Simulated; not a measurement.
## Geometry relaxation, with input and output: SrNbO3 (part 1 of 3)

The run: geometry relaxation of SrNbO3 (Pnma, 20 atoms in the cell). Method and program: DFT PBEsol, scalar-relativistic, plane waves, PAW, no spin polarisation.

The structure derives from an entry of the Crystallography Open Database. Figures and captions count atoms from 1; the log counts them from 0 in places.

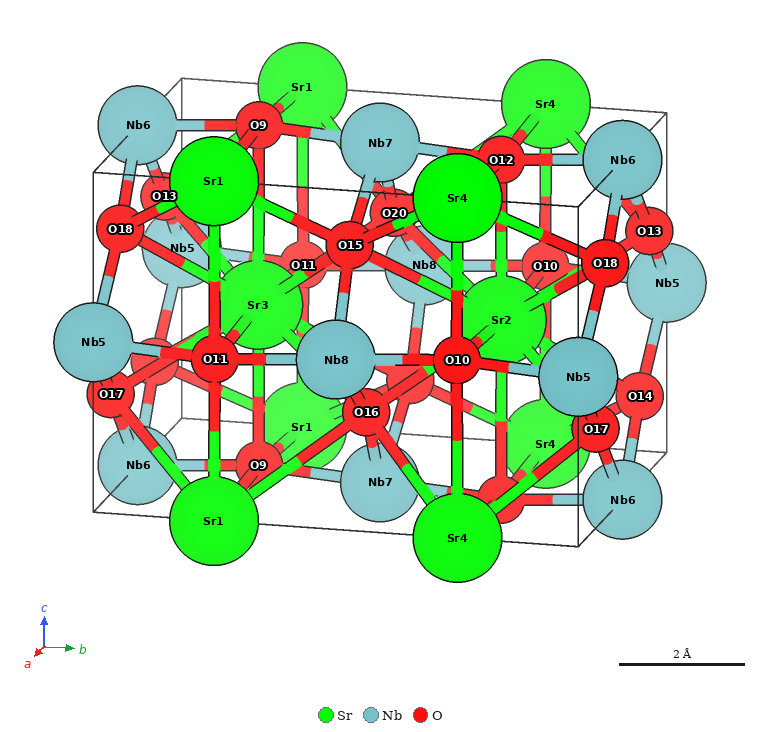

**Figure 1.** The starting structure (ball-and-stick view of the cell of the calculation, seen slightly off an axis; atoms are numbered from 1 in the order of the input). An atom can appear more than once, as a periodic image.

The input
```yaml
crystal:
  lattice:
    - [5.6894, 0.0, 0.0]
    - [0.0, 8.0684, 0.0]
    - [0.0, 0.0, 5.6944]
  atoms:
    - { symbol: Sr, position: [0.0059, 0.25, 0.001] }
    - { symbol: Sr, position: [0.4941, 0.75, 0.501] }
    - { symbol: Sr, position: [0.5059, 0.25, 0.499] }
    - { symbol: Sr, position: [0.9941, 0.75, 0.999] }
    - { symbol: Nb, position: [0.0, 0.0, 0.5] }
    - { symbol: Nb, position: [0.5, 0.0, 0.0] }
    - { symbol: Nb, position: [0.5, 0.5, 0.0] }
    - { symbol: Nb, position: [0.0, 0.5, 0.5] }
    - { symbol: O, position: [0.4973, 0.25, 0.0246] }
    - { symbol: O, position: [0.0027, 0.75, 0.5246] }
    - { symbol: O, position: [0.9973, 0.25, 0.4754] }
    - { symbol: O, position: [0.5027, 0.75, 0.9754] }
    - { symbol: O, position: [0.2695, 0.0135, 0.7282] }
    - { symbol: O, position: [0.2305, 0.9865, 0.2282] }
    - { symbol: O, position: [0.7695, 0.4865, 0.7718] }
    - { symbol: O, position: [0.7305, 0.5135, 0.2718] }
    - { symbol: O, position: [0.7305, 0.9865, 0.2718] }
    - { symbol: O, position: [0.7695, 0.0135, 0.7718] }
    - { symbol: O, position: [0.2305, 0.5135, 0.2282] }
    - { symbol: O, position: [0.2695, 0.4865, 0.7282] }
basis:
  ecutwfc: 420
kpoints:
  mp_grid: { grid: [6, 6, 6] }
hamiltonian:
  xc: pbesol
scf:
  occupations: { method: gaussian, width: 0.1 }
output:
  forces: true
  stress: true
  eigenvalues: true
  write_density: true
  write_potential: true
  elf: true
  volumetric_format: npy
relax:
  adjacent_minimum: "off"
  f_tol: 0.005
  max_steps: 80
  cell: { stress_tol: 0.05 }
```

Command:
```bash
dft run input.yaml --threads 8 --pin off --max-ram 22528MiB --backend cpu --events-out ev --progress --plain --runs-dir out
```

The program's output
```
Engine: dft, aarch64-unknown-linux-gnu
Pseudopotentials: kind: paw
Pseudopotential: Sr, paw, valence charge 10, recommended cutoff 420 eV (normal), Sr.paw
Pseudopotential: Nb, paw, valence charge 13, recommended cutoff 420 eV (normal), Nb.paw
Pseudopotential: O, paw, valence charge 6, recommended cutoff 420 eV (normal), O.paw
Functional definition: PBEsol
  exchange = pbesol_x
  correlation = pbesol_c
Crystal: 20 atoms, lattice volume = 261.398 Å³
Basis set: ecut = 420 eV, 5167 PW (Γ), exchange–correlation on 80×108×80 points (8 copies of the dense FFT grid, shifted against one another)
Bands: 102, of which v1, the nominal top of the filled ones, is band 82 counted from 1 (81 counted from 0)
Symmetry: 8 space group operations
Space group: Pnma (ITA 62), of the structure as read, at distance tolerance 6.4e-5 Å
k-points: 64 of 216
Non-local potential: Sr, projectors of the file, l = 0: 3, l = 1: 2, l = 2: 2
Non-local potential: Nb, projectors of the file, l = 0: 3, l = 1: 2, l = 2: 2, l = 3: 1
Non-local potential: O, projectors of the file, l = 0: 2, l = 1: 2, l = 2: 1
PAW form: soft (Blöchl's): semilocal exchange-correlation on the pseudo side does not see the compensation charge
PAW frozen core: Sr, regenerated for the run's functional, and the local potential with it (the file was generated under x = pbe(κ = 0.804, μ = 0.2195149727645171), c = pbe(β = 0.06672455060314922))
PAW frozen core: Nb, regenerated for the run's functional, and the local potential with it (the file was generated under x = pbe(κ = 0.804, μ = 0.2195149727645171), c = pbe(β = 0.06672455060314922))
PAW frozen core: O, regenerated for the run's functional, and the local potential with it (the file was generated under x = pbe(κ = 0.804, μ = 0.2195149727645171), c = pbe(β = 0.06672455060314922))
PAW one-centre angular grid: Sr, 110 points (default); XC on 64 Gauss nodes
PAW one-centre angular grid: Nb, 590 points (default); XC on 64 Gauss nodes
PAW one-centre angular grid: O, 110 points (default); XC on 64 Gauss nodes
Initial density: superposition of atomic densities (neutral atoms: chi_scale 0, normalization atom), corrected by the library's trained network
Initial wavefunctions: pseudopotential atomic-orbital guess
Functional: x = pbesol(κ = 0.804, μ = 0.12345679012345678), c = pbesol(β = 0.046)
SCF iter   1: F=—  HF=-38708.845787 eV  |F-HF|=—  |Δ(HF+E_count)|=         —  Δρ=1.68e-2  dr2=6.13e-1  ethr=1.77e-3  ⟨swp⟩=9.2  Hψ=34295  notcnv=0  defer=59
preconditioner: auto → Kerker (q_TF=auto, 2.524 Å⁻¹)  [metal: Δε(μ)=0.039 eV  Ē_g=13.032 eV  σ=0.100 eV  W_gap=0.21  n_scr=66 (ndim 8)  ℏωp=25.6 eV  f_vac=0.000  D(μ)=4.77/eV (n_scr^D=28)]
SCF iter   2: F=—  HF=-38708.705407 eV  |F-HF|=—  |Δ(HF+E_count)|=   1.40e-1  Δρ=4.74e-3  dr2=6.26e-2  ethr=3.74e-4  ⟨swp⟩=2.0  Hψ=10500  notcnv=0  defer=403
SCF iter   3: F=—  HF=-38708.691402 eV  |F-HF|=—  |Δ(HF+E_count)|=   1.40e-2  Δρ=1.25e-3  dr2=3.41e-3  ethr=3.82e-5  ⟨swp⟩=2.0  Hψ=8513  notcnv=0  defer=403
SCF iter   4: F=—  HF=-38708.690928 eV  |F-HF|=—  |Δ(HF+E_count)|=   4.74e-4  Δρ=2.01e-4  dr2=2.50e-4  ethr=2.08e-6  ⟨swp⟩=2.3  Hψ=8526  notcnv=0  defer=403
SCF iter   5: F=—  HF=-38708.690902 eV  |F-HF|=—  |Δ(HF+E_count)|=   2.60e-5  Δρ=7.53e-5  dr2=2.45e-5  ethr=1.52e-7  ⟨swp⟩=2.1  Hψ=8943  notcnv=0  defer=403
SCF iter   6: F=—  HF=-38708.690252 eV  |F-HF|=—  |Δ(HF+E_count)|=   6.49e-4  Δρ=2.31e-5  dr2=1.21e-6  ethr=1.49e-8  ⟨swp⟩=2.1  Hψ=10404  notcnv=0  defer=403
SCF iter   7: F=—  HF=-38708.690252 eV  |F-HF|=—  |Δ(HF+E_count)|=   1.55e-7  Δρ=9.67e-6  dr2=1.78e-7  ethr=6.10e-11  ⟨swp⟩=19.1  Hψ=60177  notcnv=0
SCF iter   8: F=-38708.690252 eV  HF=-38708.690252 eV  |F-HF|=1.94e-9  |Δ(HF+E_count)|=   1.62e-8  Δρ=1.59e-6  dr2=7.92e-9  ethr=6.10e-11  ⟨swp⟩=9.0  Hψ=40692  notcnv=0
SCF 1 converged in 8 iterations: F = -38708.690252 eV  dr2 = 7.92e-9
  greatest PAW one-centre occupation: 0.998 electrons in one spin orbital (limit 2), on the Nb atom at site 7 (counted from 0), in its partial waves of l = 0
relax step   1: F+E_penalty+E_count = -38708.69025243 eV  Δ(F+E_penalty+E_count) = +0.000e0 eV  max|allowed force component| = 1.526e-1 eV/Å  Δτ_max = 0.0000 Å  P = -2.178 GPa  Ω = 261.398 Å³  (8 SCF iters, dr2 threshold 1.00e-7 eV, accepted)
Crystal: 20 atoms, lattice volume = 257.191 Å³
Basis set: ecut = 420 eV, 5039 PW (Γ), exchange–correlation on 80×108×80 points (8 copies of the dense FFT grid, shifted against one another)
Initial density: handed on by an earlier stage of this run
Initial wavefunctions: those handed on with the density
iter 1 solved again at ethr=2.92e-5 eV; its pass at ethr=3.10e-3 eV (dr2=4.78e-2 eV) is discarded
SCF iter   1: F=—  HF=-38708.746261 eV  |F-HF|=—  |Δ(HF+E_count)|=         —  Δρ=3.71e-3  dr2=4.98e-2  ethr=2.92e-5  ⟨swp⟩=2.2  Hψ=31496  notcnv=0
preconditioner: auto → Kerker (q_TF=auto, 2.531 Å⁻¹)  [metal: Δε(μ)=0.041 eV  Ē_g=13.224 eV  σ=0.100 eV  W_gap=0.22  n_scr=66 (ndim 8)  ℏωp=25.8 eV  f_vac=0.000  D(μ)=4.84/eV (n_scr^D=28)]
SCF iter   2: F=—  HF=-38708.736806 eV  |F-HF|=—  |Δ(HF+E_count)|=   9.45e-3  Δρ=2.12e-3  dr2=2.22e-2  ethr=2.92e-5  ⟨swp⟩=1.0  Hψ=6528  notcnv=0
SCF iter   3: F=—  HF=-38708.729505 eV  |F-HF|=—  |Δ(HF+E_count)|=   7.30e-3  Δρ=5.96e-4  dr2=1.71e-3  ethr=1.35e-5  ⟨swp⟩=2.0  Hψ=9210  notcnv=0
SCF iter   4: F=—  HF=-38708.728682 eV  |F-HF|=—  |Δ(HF+E_count)|=   8.23e-4  Δρ=2.58e-4  dr2=3.04e-4  ethr=1.04e-6  ⟨swp⟩=2.5  Hψ=10007  notcnv=0
SCF iter   5: F=—  HF=-38708.728674 eV  |F-HF|=—  |Δ(HF+E_count)|=   7.52e-6  Δρ=7.05e-5  dr2=2.09e-5  ethr=1.85e-7  ⟨swp⟩=2.0  Hψ=9355  notcnv=0
SCF iter   6: F=-38708.728681 eV  HF=-38708.728681 eV  |F-HF|=1.73e-7  |Δ(HF+E_count)|=   6.52e-6  Δρ=2.12e-5  dr2=1.85e-6  ethr=1.22e-9  ⟨swp⟩=14.6  Hψ=63055  notcnv=0
SCF 2 converged in 6 iterations: F = -38708.728681 eV  dr2 = 1.85e-6
relax step   2: F+E_penalty+E_count = -38708.72868071 eV  Δ(F+E_penalty+E_count) = -3.843e-2 eV  max|allowed force component| = 1.152e-1 eV/Å  Δτ_max = 0.0429 Å  P = +0.817 GPa  Ω = 257.191 Å³  energy of the carried Pulay correction = +1.506e-2 eV  (6 SCF iters, dr2 threshold 2.00e-6 eV, accepted)
Crystal: 20 atoms, lattice volume = 257.679 Å³
Basis set: ecut = 420 eV, 5063 PW (Γ), exchange–correlation on 80×108×80 points (8 copies of the dense FFT grid, shifted against one another)
iter 1 solved again at ethr=1.32e-5 eV; its pass at ethr=3.10e-3 eV (dr2=2.17e-2 eV) is discarded
SCF iter   1: F=—  HF=-38708.749456 eV  |F-HF|=—  |Δ(HF+E_count)|=         —  Δρ=2.12e-3  dr2=2.44e-2  ethr=1.32e-5  ⟨swp⟩=2.8  Hψ=28045  notcnv=0
preconditioner: auto → Kerker (q_TF=auto, 2.530 Å⁻¹)  [metal: Δε(μ)=0.033 eV  Ē_g=13.204 eV  σ=0.100 eV  W_gap=0.18  n_scr=66 (ndim 8)  ℏωp=25.8 eV  f_vac=0.000  D(μ)=4.93/eV (n_scr^D=28)]
SCF iter   2: F=—  HF=-38708.744857 eV  |F-HF|=—  |Δ(HF+E_count)|=   4.60e-3  Δρ=1.29e-3  dr2=1.17e-2  ethr=1.32e-5  ⟨swp⟩=1.1  Hψ=6796  notcnv=0
SCF iter   3: F=—  HF=-38708.740756 eV  |F-HF|=—  |Δ(HF+E_count)|=   4.10e-3  Δρ=3.99e-4  dr2=6.25e-4  ethr=7.13e-6  ⟨swp⟩=2.1  Hψ=9666  notcnv=0
SCF iter   4: F=—  HF=-38708.740066 eV  |F-HF|=—  |Δ(HF+E_count)|=   6.89e-4  Δρ=1.64e-4  dr2=1.16e-4  ethr=3.81e-7  ⟨swp⟩=2.4  Hψ=10143  notcnv=0
SCF iter   5: F=—  HF=-38708.740060 eV  |F-HF|=—  |Δ(HF+E_count)|=   6.03e-6  Δρ=5.35e-5  dr2=8.64e-6  ethr=7.07e-8  ⟨swp⟩=2.0  Hψ=9543  notcnv=0
SCF iter   6: F=-38708.740065 eV  HF=-38708.740065 eV  |F-HF|=3.11e-7  |Δ(HF+E_count)|=   4.50e-6  Δρ=1.68e-5  dr2=8.40e-7  ethr=1.22e-9  ⟨swp⟩=16.4  Hψ=60401  notcnv=0
SCF 3 converged in 6 iterations: F = -38708.740065 eV  dr2 = 8.40e-7
  greatest PAW one-centre occupation: 0.998 electrons in one spin orbital (limit 2), on the Nb atom at site 6 (counted from 0), in its partial waves of l = 0
relax step   3: F+E_penalty+E_count = -38708.74006503 eV  Δ(F+E_penalty+E_count) = -1.138e-2 eV  max|allowed force component| = 7.140e-2 eV/Å  Δτ_max = 0.0277 Å  P = +0.415 GPa  Ω = 257.679 Å³  energy of the carried Pulay correction = +1.331e-2 eV  (6 SCF iters, dr2 threshold 2.00e-6 eV, accepted)
Crystal: 20 atoms, lattice volume = 257.565 Å³
Basis set: ecut = 420 eV, 5055 PW (Γ), exchange–correlation on 80×108×80 points (8 copies of the dense FFT grid, shifted against one another)
iter 1 solved again at ethr=2.29e-6 eV; its pass at ethr=3.10e-3 eV (dr2=3.76e-3 eV) is discarded
SCF iter   1: F=—  HF=-38708.747685 eV  |F-HF|=—  |Δ(HF+E_count)|=         —  Δρ=1.81e-3  dr2=3.98e-3  ethr=2.29e-6  ⟨swp⟩=3.5  Hψ=30281  notcnv=0
preconditioner: auto → Kerker (q_TF=auto, 2.531 Å⁻¹)  [metal: Δε(μ)=0.022 eV  Ē_g=13.197 eV  σ=0.100 eV  W_gap=0.12  n_scr=66 (ndim 8)  ℏωp=25.8 eV  f_vac=0.000  D(μ)=5.00/eV (n_scr^D=28)]
SCF iter   2: F=—  HF=-38708.747587 eV  |F-HF|=—  |Δ(HF+E_count)|=   9.82e-5  Δρ=1.03e-3  dr2=1.63e-3  ethr=2.29e-6  ⟨swp⟩=1.0  Hψ=6528  notcnv=0
SCF iter   3: F=—  HF=-38708.747550 eV  |F-HF|=—  |Δ(HF+E_count)|=   3.62e-5  Δρ=1.50e-4  dr2=9.71e-5  ethr=9.93e-7  ⟨swp⟩=1.3  Hψ=6693  notcnv=0
SCF iter   4: F=—  HF=-38708.746896 eV  |F-HF|=—  |Δ(HF+E_count)|=   6.54e-4  Δρ=6.86e-5  dr2=1.16e-5  ethr=5.92e-8  ⟨swp⟩=2.0  Hψ=9435  notcnv=0
SCF iter   5: F=—  HF=-38708.746895 eV  |F-HF|=—  |Δ(HF+E_count)|=   8.71e-7  Δρ=2.17e-5  dr2=1.69e-6  ethr=7.10e-9  ⟨swp⟩=2.0  Hψ=10387  notcnv=0
SCF iter   6: F=-38708.746895 eV  HF=-38708.746895 eV  |F-HF|=4.42e-8  |Δ(HF+E_count)|=   4.55e-8  Δρ=6.20e-6  dr2=1.55e-7  ethr=3.17e-10  ⟨swp⟩=15.6  Hψ=56693  notcnv=0
SCF 4 converged in 6 iterations: F = -38708.746895 eV  dr2 = 1.55e-7
relax step   4: F+E_penalty+E_count = -38708.74689516 eV  Δ(F+E_penalty+E_count) = -6.830e-3 eV  max|allowed force component| = 5.186e-2 eV/Å  Δτ_max = 0.0265 Å  P = +0.337 GPa  Ω = 257.565 Å³  energy of the carried Pulay correction = +1.371e-2 eV  (6 SCF iters, dr2 threshold 5.20e-7 eV, accepted)
Crystal: 20 atoms, lattice volume = 257.675 Å³
Basis set: ecut = 420 eV, 5047 PW (Γ), exchange–correlation on 80×108×80 points (8 copies of the dense FFT grid, shifted against one another)
iter 1 solved again at ethr=6.03e-6 eV; its pass at ethr=3.10e-3 eV (dr2=9.89e-3 eV) is discarded
SCF iter   1: F=—  HF=-38708.754322 eV  |F-HF|=—  |Δ(HF+E_count)|=         —  Δρ=2.56e-3  dr2=1.09e-2  ethr=6.03e-6  ⟨swp⟩=3.2  Hψ=29207  notcnv=0
preconditioner: auto → Kerker (q_TF=auto, 2.530 Å⁻¹)  [metal: Δε(μ)=0.003 eV  Ē_g=13.176 eV  σ=0.100 eV  W_gap=0.02  n_scr=66 (ndim 8)  ℏωp=25.8 eV  f_vac=0.000  D(μ)=5.16/eV (n_scr^D=28)]
SCF iter   2: F=—  HF=-38708.753138 eV  |F-HF|=—  |Δ(HF+E_count)|=   1.18e-3  Δρ=1.46e-3  dr2=4.67e-3  ethr=6.03e-6  ⟨swp⟩=1.0  Hψ=6528  notcnv=0
SCF iter   3: F=—  HF=-38708.752291 eV  |F-HF|=—  |Δ(HF+E_count)|=   8.47e-4  Δρ=2.57e-4  dr2=2.80e-4  ethr=2.85e-6  ⟨swp⟩=2.4  Hψ=10271  notcnv=0
SCF iter   4: F=—  HF=-38708.751722 eV  |F-HF|=—  |Δ(HF+E_count)|=   5.69e-4  Δρ=1.09e-4  dr2=3.21e-5  ethr=1.71e-7  ⟨swp⟩=2.0  Hψ=8848  notcnv=0
SCF iter   5: F=—  HF=-38708.751721 eV  |F-HF|=—  |Δ(HF+E_count)|=   3.57e-7  Δρ=3.06e-5  dr2=2.86e-6  ethr=1.96e-8  ⟨swp⟩=2.0  Hψ=10042  notcnv=0
SCF iter   6: F=-38708.751722 eV  HF=-38708.751722 eV  |F-HF|=5.66e-8  |Δ(HF+E_count)|=   5.92e-7  Δρ=7.47e-6  dr2=2.48e-7  ethr=3.33e-10  ⟨swp⟩=16.5  Hψ=58517  notcnv=0
SCF 5 converged in 6 iterations: F = -38708.751722 eV  dr2 = 2.48e-7
  greatest PAW one-centre occupation: 0.998 electrons in one spin orbital (limit 2), on the Nb atom at site 5 (counted from 0), in its partial waves of l = 0
relax step   5: F+E_penalty+E_count = -38708.75172172 eV  Δ(F+E_penalty+E_count) = -4.827e-3 eV  max|allowed force component| = 2.503e-3 eV/Å  Δτ_max = 0.0291 Å  P = -0.005 GPa  Ω = 257.675 Å³  energy of the carried Pulay correction = +1.332e-2 eV  (6 SCF iters, dr2 threshold 5.46e-7 eV, accepted)
Crystal: 20 atoms, lattice volume = 257.645 Å³
Basis set: ecut = 420 eV, 5023 PW (Γ), exchange–correlation on 80×108×80 points (8 copies of the dense FFT grid, shifted against one another)
iter 1 solved again at ethr=2.39e-8 eV; its pass at ethr=3.10e-3 eV (dr2=3.92e-5 eV) is discarded
SCF iter   1: F=—  HF=-38708.752395 eV  |F-HF|=—  |Δ(HF+E_count)|=         —  Δρ=1.55e-4  dr2=3.79e-5  ethr=2.39e-8  ⟨swp⟩=3.2  Hψ=29961  notcnv=0
preconditioner: auto → Kerker (q_TF=auto, 2.530 Å⁻¹)  [metal: Δε(μ)=0.004 eV  Ē_g=13.172 eV  σ=0.100 eV  W_gap=0.02  n_scr=66 (ndim 8)  ℏωp=25.8 eV  f_vac=0.000  D(μ)=5.19/eV (n_scr^D=28)]
SCF iter   2: F=—  HF=-38708.751899 eV  |F-HF|=—  |Δ(HF+E_count)|=   4.96e-4  Δρ=8.50e-5  dr2=1.49e-5  ethr=2.31e-8  ⟨swp⟩=2.5  Hψ=10063  notcnv=0
SCF iter   3: F=—  HF=-38708.751906 eV  |F-HF|=—  |Δ(HF+E_count)|=   6.59e-6  Δρ=1.66e-5  dr2=1.41e-6  ethr=9.06e-9  ⟨swp⟩=2.4  Hψ=10217  notcnv=0
SCF iter   4: F=—  HF=-38708.751869 eV  |F-HF|=—  |Δ(HF+E_count)|=   3.73e-5  Δρ=5.90e-6  dr2=1.53e-7  ethr=8.61e-10  ⟨swp⟩=2.0  Hψ=8868  notcnv=0
SCF iter   5: F=—  HF=-38708.751869 eV  |F-HF|=—  |Δ(HF+E_count)|=   1.24e-8  Δρ=2.29e-6  dr2=1.54e-8  ethr=9.31e-11  ⟨swp⟩=2.0  Hψ=9567  notcnv=0
SCF iter   6: F=-38708.751869 eV  HF=-38708.751869 eV  |F-HF|=8.73e-10  |Δ(HF+E_count)|=   1.62e-9  Δρ=8.27e-7  dr2=2.54e-9  ethr=5.03e-12  ⟨swp⟩=11.5  Hψ=45135  notcnv=0
SCF 6 converged in 6 iterations: F = -38708.751869 eV  dr2 = 2.54e-9
relax step   6: F+E_penalty+E_count = -38708.75186863 eV  Δ(F+E_penalty+E_count) = -1.469e-4 eV  max|allowed force component| = 6.283e-4 eV/Å  Δτ_max = 0.0019 Å  P = +0.000 GPa  Ω = 257.645 Å³  energy of the carried Pulay correction = +1.343e-2 eV  (6 SCF iters, dr2 threshold 8.24e-9 eV, accepted)
Initial wavefunctions: pseudopotential atomic-orbital guess (no wavefunctions were taken with the density)
iter 1 solved again at ethr=6.66e-7 eV; its pass at ethr=3.10e-3 eV (dr2=1.09e-3 eV) is discarded
```

The PBEsol cell relaxation behind this (20 atoms in its input) took 3.3 min of wall time on 8 threads of Arm Neoverse V1, with a peak memory of 2.1 GiB. The host was shared, and the program was a development build.
